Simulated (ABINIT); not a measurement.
# SrMg2Bi2 (P-3m1): G0W0 with ABINIT, start to end, part 3 of 3

Aim: the G0W0 gap of SrMg2Bi2 (P-3m1) on PBEsol, step by step.

ABINIT 10.8.3; PBEsol and many-body steps on it, plane waves. Known limits of the many-body steps: not at the basis limit; model gap, bands may invert with spin-orbit coupling; screening runs away on this mesh; no spin-orbit coupling; coarse k mesh.

So far. Step 3 (Bands along the symmetry lines): The gap is 0.409 eV, as in the run before at this level. Step 4 (Empty states on the mesh, 3×3×1 mesh, 158 bands): On this mesh the gap is 0.409 eV.

### 5. Screening, 3×3×1 mesh, 144 bands, screening to 106.1 eV

The RPA dielectric matrix is built and inverted for each q.

This step: RPA screening on PBEsol, plane waves, norm-conserving pseudopotentials.

The input, run.abi:

```
acell 3*1.0 Angstrom
rprim 
  4.829713290037 -0.000000000009 0.000000000000
  -2.414856645011 4.182654402172 0.000000000000
  0.000000000000 0.000000000000 7.982888130000
ntypat 3
znucl 38 12 83
natom 5
typat 1 2 2 3 3
xred 
  0.000000000000 0.000000000000 0.000000000000
  0.666666666667 0.333333333333 0.375044160000
  0.333333333333 0.666666666667 0.624955840000
  0.666666666667 0.333333333333 0.746734860000
  0.333333333333 0.666666666667 0.253265140000
pp_dirpath "pseudos"
pseudos "Sr.upf, Mg.upf, Bi.upf"
ecut 38
ngkpt 3 3 1
nshiftk 1
shiftk 0 0 0
kptopt 1
chksymbreak 0
istwfk *1
occopt 1
irdwfk 1
optdriver 3
nband 144
ecuteps 3.9
inclvkb 2
awtr 1
symchi 1
indata_prefix "in"
outdata_prefix "out"
tmpdata_prefix "tmp"
```

The run is started by

```bash
> OMP_NUM_THREADS=1 mpirun -n 8 abinit run.abi > log
```

Numbers of over 12 decimals in the logs are rounded to 6 here.

Output:

```text
.Version 10.8.3 of ABINIT. v10.8.2 released Aug 2026.

 Symmetries : space group P-3 m 1 (#164); Bravais hP (primitive hexag.)
[... echo of the input left out ...]
== DATASET  1 ==================================================================
-   mpi_nproc: 8, omp_nthreads: 1 (-1 if OMP is not activated)

--- !DatasetInfo
iteration_state: {dtset: 1, }
dimensions: {natom: 5, nkpt: 3, mband: 144, nsppol: 1, nspinor: 1, nspden: 1, mpw: 12209, }
cutoff_energies: {ecut:  38.0, pawecutdg:  -1.0, }
electrons: {nelect:   7.60000000E+01, charge:   0.00000000E+00, occopt:   1.00000000E+00, tsmear:   1.00000000E-02, }

 SCREENING: Calculation of the susceptibility and dielectric matrices

 Based on a program developped by R.W. Godby, V. Olevano, G. Onida, and L. Reining.
 Incorporated in ABINIT by V. Olevano, G.-M. Rignanese, and M. Torrent.
.Using double precision arithmetic ; gwpc =  8

[... cell and pseudopotentials left out ...]
--------------------------------------------------------------------------------

 ==== K-mesh for the wavefunctions ====
 Number of points in the irreducible wedge :     3
[... list of points left out ...]
 Together with 12 symmetry operations and time-reversal symmetry
 yields     9 points in the full Brillouin Zone.

 ==== Q-mesh for the screening function ====
 Number of points in the irreducible wedge :     3
[... list of points left out ...]
 Together with 12 symmetry operations and time-reversal symmetry
 yields     9 points in the full Brillouin Zone.

 setmesh: FFT mesh size selected  =    30x   30x   60
          total number of points  =        54000

 vcoul_init : cutoff-mode = AUXILIARY_FUNCTION
 q-points for optical limit:   1
     1)      0.000010    0.000020    0.000030

- screening: taking advantage of time-reversal symmetry
- Maximum band index for partially occupied states nbvw = 38
- Remaining bands to be divided among processors   nbcw = 106
- Number of bands treated by each node ~13

 Number of electrons calculated from density =   76.0000; Expected =   76.0000
 average of density, n =  0.069837
 r_s =    1.5064
 omega_plasma =   25.4916 [eV]

 calculating chi0 at frequencies [eV] :
  1    0.000000E+00    0.000000E+00
  2    0.000000E+00    2.549162E+01

--------------------------------------------------------------------------------
  q-point number  1        q = ( 0.000000, 0.000000, 0.000000) [r.l.u.]
--------------------------------------------------------------------------------
[... chi0 elements left out ...]
 For q-point:  0.000010 0.000020 0.000030
  dielectric constant = 331.8479
  dielectric constant without local fields = 366.8328

  Average fulfillment of the sum rule on Im[epsilon] for q-point    1 :     49.96  [%]
[... wings left out ...]
  q-point number  2        q = ( 0.333333, 0.000000, 0.000000) [r.l.u.]
--------------------------------------------------------------------------------
[... chi0 elements left out ...]
  Average fulfillment of the sum rule on Im[epsilon] for q-point    2 :     54.28  [%]

 [... 1 further q-points ...]
```

Wall time 24 s (8 MPI ranks of Arm Neoverse V1, shared host); peak memory 2.4 GiB.

Numbers from this step:

```
ε∞ with local fields, on this mesh, along the program's q direction : 331.8
the same without local fields                                       : 366.8
plasma frequency                                                    : 25.49 eV
plane waves in the screening matrix                                 : 391
```

Local fields lower ε∞ by 10 %. The value itself is an artefact of the mesh, where one narrow direct gap carries too much weight.

### 6. Self-energy, 3×3×1 mesh, 144 bands, screening to 106.1 eV

The self-energy is evaluated for the states that the input lists, and the levels follow from it, in one-shot runs by the linearised quasiparticle equation.

This step: G0W0 on PBEsol, plane waves, norm-conserving pseudopotentials.

run.abi, as its differences from that of step 5:

```diff
@@ -26,8 +26,15 @@
 irdwfk 1
-optdriver 3
+optdriver 4
 nband 144
+gwcalctyp 0
+ecutsigx 38
+symsigma 1
+nkptgw 1
+kptgw 
+  0.0000000000 0.0000000000 0.0000000000
+bdgw 
+  37 40
 ecuteps 3.9
-inclvkb 2
-awtr 1
-symchi 1
+irdscr 1
+ppmodel 1
 indata_prefix "in"
```

Output:

```text
.Version 10.8.3 of ABINIT. v10.8.2 released Aug 2026.

 Symmetries : space group P-3 m 1 (#164); Bravais hP (primitive hexag.)
[... echo of the input left out ...]
== DATASET  1 ==================================================================
-   mpi_nproc: 8, omp_nthreads: 1 (-1 if OMP is not activated)

--- !DatasetInfo
iteration_state: {dtset: 1, }
dimensions: {natom: 5, nkpt: 3, mband: 144, nsppol: 1, nspinor: 1, nspden: 1, mpw: 12209, }
cutoff_energies: {ecut:  38.0, pawecutdg:  -1.0, }
electrons: {nelect:   7.60000000E+01, charge:   0.00000000E+00, occopt:   1.00000000E+00, tsmear:   1.00000000E-02, }

 SIGMA: Calculation of the GW corrections

 Based on a program developped by R.W. Godby, V. Olevano, G. Onida, and L. Reining.
 Incorporated in ABINIT by V. Olevano, G.-M. Rignanese, and M. Torrent.
.Using double precision arithmetic ; gwpc =  8

[... cell and pseudopotentials left out ...]
--------------------------------------------------------------------------------

 ==== K-mesh for the wavefunctions ====
 Number of points in the irreducible wedge :     3
[... list of points left out ...]
 Together with 12 symmetry operations and time-reversal symmetry
 yields     9 points in the full Brillouin Zone.

 ==== Q-mesh for screening function ====
 Number of points in the irreducible wedge :     3
[... list of points left out ...]
 Together with 12 symmetry operations and time-reversal symmetry
 yields     9 points in the full Brillouin Zone.

 vcoul_init : cutoff-mode = AUXILIARY_FUNCTION
 q-points for optical limit:   1
     1)      0.000010    0.000020    0.000030
 setmesh: FFT mesh size selected  =    45x   45x   90
          total number of points  =       182250

 Number of electrons calculated from density =   76.0000; Expected =   76.0000
 average of density, n =  0.069837
 r_s =    1.5064
 omega_plasma =   25.4916 [eV]

 === KS Band Gaps ===
  >>>> For spin  1
   Minimum direct gap =   0.4088 [eV], located at k-point      :   0.0000  0.0000  0.0000
   Fundamental gap    =   0.4088 [eV], Top of valence bands at :   0.0000  0.0000  0.0000
                                       Bottom of conduction at :   0.0000  0.0000  0.0000
 SIGMA fundamental parameters:
 PLASMON POLE MODEL  1
 number of plane-waves for SigmaX                12209
 number of plane-waves for SigmaC and W            391
 number of plane-waves for wavefunctions         12209
 number of bands                                   144
 number of independent spin polarizations            1
 number of spinorial components                      1
 number of k-points in IBZ                           3
 number of q-points in IBZ                           3
 number of symmetry operations                      12
 number of k-points in BZ                            9
 number of q-points in BZ                            9
 number of frequencies for dSigma/dE                 9
 frequency step for dSigma/dE [eV]                0.25
 number of omega for Sigma on real axis              0
 max omega for Sigma on real axis  [eV]           0.00
 zcut for avoiding poles [eV]                     0.10

 EPSILON^-1 parameters (SCR file):
 dimension of the eps^-1 matrix on file            391
 dimension of the eps^-1 matrix used               391
 number of plane-waves for wavefunctions         12209
 number of bands                                   144
 number of q-points in IBZ                           3
 number of frequencies                               2
 number of real frequencies                          1
 number of imag frequencies                          1

 matrix elements of self-energy operator (all in [eV])

 Perturbative Calculation

--- !SelfEnergy_ee
iteration_state: {dtset: 1, }
kpoint     : [   0.000,    0.000,    0.000, ]
spin       : 1
KS_gap     :    0.409
QP_gap     :    0.865
Delta_QP_KS:    0.456
data: !SigmaeeData |
     Band     E0 <VxcDFT>   SigX SigC(E0)      Z dSigC/dE  Sig(E)    E-E0       E
       37   5.769 -11.553 -12.918   1.358   0.792  -0.263 -11.559  -0.006   5.763
       38   5.769 -11.553 -12.918   1.358   0.792  -0.263 -11.559  -0.006   5.763
       39   6.177 -10.139  -6.403  -3.171   0.798  -0.254  -9.689   0.451   6.628
       40   6.695  -9.556  -5.895  -3.297   0.793  -0.261  -9.267   0.289   6.984

== END DATASET(S) ==============================================================
================================================================================

 -outvars: echo values of variables after computation  --------
           etotal      0.0000000000E+00
            nband         144
             nkpt           3
          spgroup         164
 [... the other variables as echoed above ...]

 Calculation completed.
```

Wall time 6.7 s (8 MPI ranks); peak memory 1.7 GiB.

This step gave:

```yaml
g0w0_gap_on_the_points_computed: 0.8650 eV
starting_gap_on_the_mesh: 0.4087 eV
k_of_the_valence_top: 0, 0, 0
k_of_the_conduction_bottom: 0, 0, 0
z_at_the_valence_top: 0.792
z_at_the_conduction_bottom: 0.798
least_direct_g0w0_gap_on_the_computed_points: 0.8650 eV
```

The gap on the mesh goes from 0.41 eV to 0.87 eV, a correction of +0.46 eV.

Limits: finite bands, cutoff and mesh; model gap, bands may invert with spin-orbit coupling; no spin-orbit coupling; coarse k mesh. v1 is the top filled band, c1 the lowest empty one. Levels before and after the correction, in eV, zero at the valence-band top of each column:

|  | conduction bottom | valence top |
| --- | --- | --- |
| Kohn-Sham | 0.41 | 0.00 |
| G0W0 | 0.86 | 0.00 |

|  | level | energy (eV) |
| --- | --- | --- |
| Kohn-Sham | Γ v2-v1 | 0.000 |
| Kohn-Sham | Γ c1 | 0.409 |
| Kohn-Sham | Γ c2 | 0.926 |
| G0W0 | Γ v2-v1 | 0.000 |
| G0W0 | Γ c1 | 0.865 |
| G0W0 | Γ c2 | 1.221 |

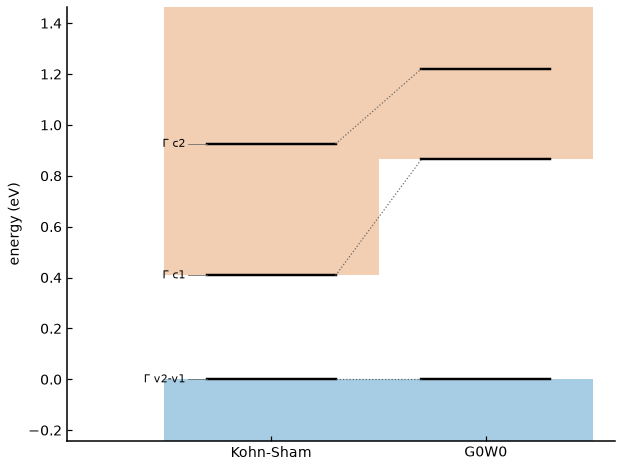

Levels before and after the correction. Shaded: valence and conduction bands.

### 7. Where the time went

Times are wall times on 8 MPI ranks of Arm Neoverse V1, shared host, good to a factor of about two.

| step | time | share | memory (GiB) |
| --- | --- | --- | --- |
| ground state | 93 s | 28 % | 1.1 |
| bands along the symmetry lines | 2.2 min | 40 % | 1.3 |
| empty states on the mesh | 76 s | 23 % | 0.81 |
| screening | 24 s | 7 % | 2.4 |
| self-energy | 6.7 s | 2 % | 1.7 |

### 8. Results

```json
{"PBEsol gap": "0.41 eV, direct", "G0W0 gap on the mesh": "0.87 eV", "GW settings": "3×3×1 mesh, 144 bands, screening to 106.1 eV, Godby-Needs plasmon pole", "known limits": "not at the basis limit; model gap, bands may invert with spin-orbit coupling; screening runs away on this mesh; no spin-orbit coupling; coarse k mesh"}
```

What this shows: G0W0 moves the gap on the mesh from 0.41 eV to 0.87 eV (+0.46 eV), with Z of 0.79 and 0.80 at the edges. Local fields lower the RPA ε∞ on this mesh from 366.83 to 331.85; a Γ-centred mesh this coarse tends to raise both, most where the direct gap is narrow, while a short band sum lowers them. Only 1 of the mesh's irreducible points was corrected, so a valley elsewhere could overtake. Bands and cutoff are finite, so the gap is not at the basis limit. The miss can reach some tenths of an eV and take either sign; the mesh is an error of its own. In the G0W0 run levels were corrected at 1 k point alone, so a gap called «on the mesh» is the least over those, and an edge elsewhere would be missed. The 3×3×1 mesh is coarse for this cell, which bears on the long-range parts of exchange and screening. Where an edge is built on 6p states of lead, bismuth or thallium, scalar-relativistic gaps usually stand too wide, by a few tenths to over one eV. With atoms this heavy and so narrow a gap, spin-orbit coupling can invert the bands. These scalar-relativistic gaps are then model values, not to be set against experiment, and a spin-orbit change taken from DFT can't simply be added. On this mesh the RPA ε∞ passes 90, more than nearly any semiconductor shows; a coarse mesh does this where one point with a narrow direct gap carries much weight. The screening is then too strong, and the G0W0 gap should not be taken as the material's.

[Paths, hosts, dates, memory and timing lines, banners, echoed tables and standing remarks are left out of the program output.]

[Logs are printed without paths, hosts, clocks, repeated set-up lines and the standing remarks that a program may print on its own settings, such as how far it seeks lower states.]

[Runs of the session that timed out or met a known fault of the program may be left out.]

[Hosts, paths, dates, database ids (printed as entryN), source tags and the programs' standing remarks are cut or masked in the printed files.]

[G0W0 gaps are taken among the corrected bands and points alone; a level outside them can change the order at an edge.]

[Where the unnamed code stands beside ABINIT at settings called matched, ABINIT's density can come from a denser mesh and the files from another edition; pairs whose starting gaps differed by over 0.03 eV were left out, so agreement reads better than it is.]
